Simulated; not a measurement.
# Run report: C₂H₇FSn (charge +1), single-point calculation

The run: single-point calculation of C₂H₇FSn, charge +1, multiplicity 2. Method and program: UKS PBE0-D4/def2-SVP.

The geometry comes from this level: PBE0-D4/def2-SVP.

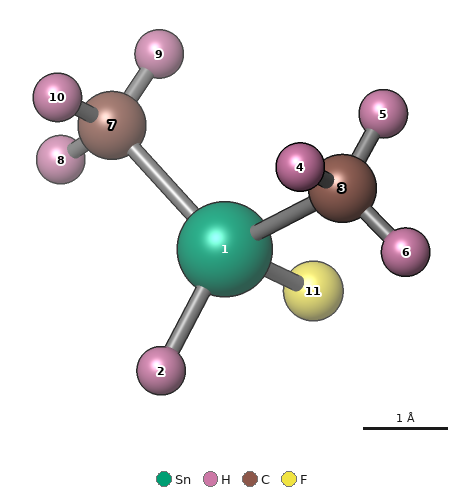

The structure as given in the input (ball-and-stick view, seen at a tilt; atoms are numbered from 1 in the order of the input). Sticks mark near contacts.

**Summary**

```tsv
quantity	value
outcome	converged
total energy	−10718.0061 eV
mean-field energy	−10717.8690 eV
dispersion energy	−0.1371 eV
⟨S²⟩	0.764
SCF solution under orbital rotations	stable
HOMO (either spin)	−14.06 eV
LUMO (either spin)	−12.27 eV
hardware	4 threads of Arm Neoverse V1, 23 GiB of memory available, shared host
wall time	3.7 s (CPU time 14 s)
peak memory	0.38 GiB
```

**Input**
```yaml
crystal:
  periodic: [false, false, false]
  atoms:
    - {symbol: Sn, position_ang: [-0.275031, -0.464471, 0.539035]}
    - {symbol: H, position_ang: [-0.373970, -0.630971, 2.245805]}
    - {symbol: C, position_ang: [1.716462, -0.619397, -0.226485]}
    - {symbol: H, position_ang: [2.336239, 0.203045, 0.159575]}
    - {symbol: H, position_ang: [1.693347, -0.566275, -1.323862]}
    - {symbol: H, position_ang: [2.161238, -1.576730, 0.078115]}
    - {symbol: C, position_ang: [-1.370240, 1.205103, -0.228446]}
    - {symbol: H, position_ang: [-2.414284, 1.157179, 0.110229]}
    - {symbol: H, position_ang: [-1.346925, 1.184695, -1.326946]}
    - {symbol: H, position_ang: [-0.922000, 2.146172, 0.122365]}
    - {symbol: F, position_ang: [-1.204846, -2.038330, -0.149375]}
basis:
  gaussian: {orbitals: def2-SVP}
total_charge: 1
magnetization: {spin_polarized: true, initial_magnetization: 1}
hamiltonian: {xc: pbe0, dispersion: d4}
output: {orbitals: {seedname: orbitals}}
```

Command:
```bash
dft run in.yaml --threads 4 --pin off --events-out ev --progress --plain --max-ram 3916MiB
```

**What the program printed**
```
Functional definition: PBE0
  name "PBE0"
  cite "Adamo & Barone, J. Chem. Phys. 110, 6158 (1999) doi:10.1063/1.478522"
  cite "Perdew, Burke & Ernzerhof, Phys. Rev. Lett. 77, 3865 (1996) doi:10.1103/PhysRevLett.77.3865"
  parent pbe
  parameter a = 0.25
  parameter kappa = 0.804
  parameter beta = 0.06672455060314922
  exchange = (1 - a)*pbe_x(kappa = kappa, mu = beta*pi^2/3) + a*exact_x
  correlation = pbe_c(beta = beta)
1125 factors; integrals over basis functions are off by at most 1.3e-3 eV
mean field evaluation 1: about -10698.7756 eV, gradient 6.4e1 eV
mean field evaluation 2: about -10624.8903 eV, gradient 1.5e2 eV
mean field evaluation 4: about -10715.7122 eV, gradient 1.7e1 eV
mean field evaluation 8: about -10717.7018 eV, gradient 9.8e-1 eV
mean field evaluation 16: about -10717.8689 eV, gradient 1.6e-2 eV
mean field evaluation 32: about -10717.8690 eV, gradient 3.9e-5 eV
mean field -10717.86895652 eV, -393.8744193196 hartree, gradient 2.2e-5 eV, S^2 0.764428; 2 other end points of the search recorded, 0 dependent functions left out
reference -10717.86898473 eV, -393.8744203562 hartree; 25, 24 occupied and 78, 79 virtual orbitals, 1125 factors
Total energy: -10718.00606879 eV, -393.8794581024 hartree
```

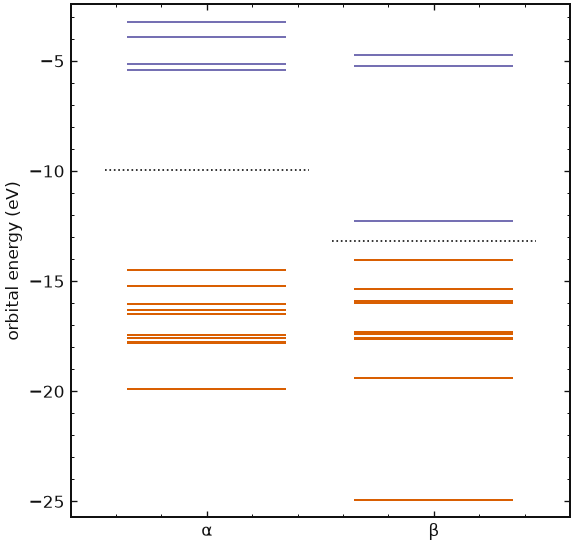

Orbital energies near the frontier for α and β spins; the dotted line parts filled from empty levels, and levels within 0.02 eV of each other stand side by side. α: highest filled −14.48 eV, lowest empty −5.43 eV, 9.05 eV apart; β: highest filled −14.06 eV, lowest empty −12.27 eV, 1.79 eV apart.
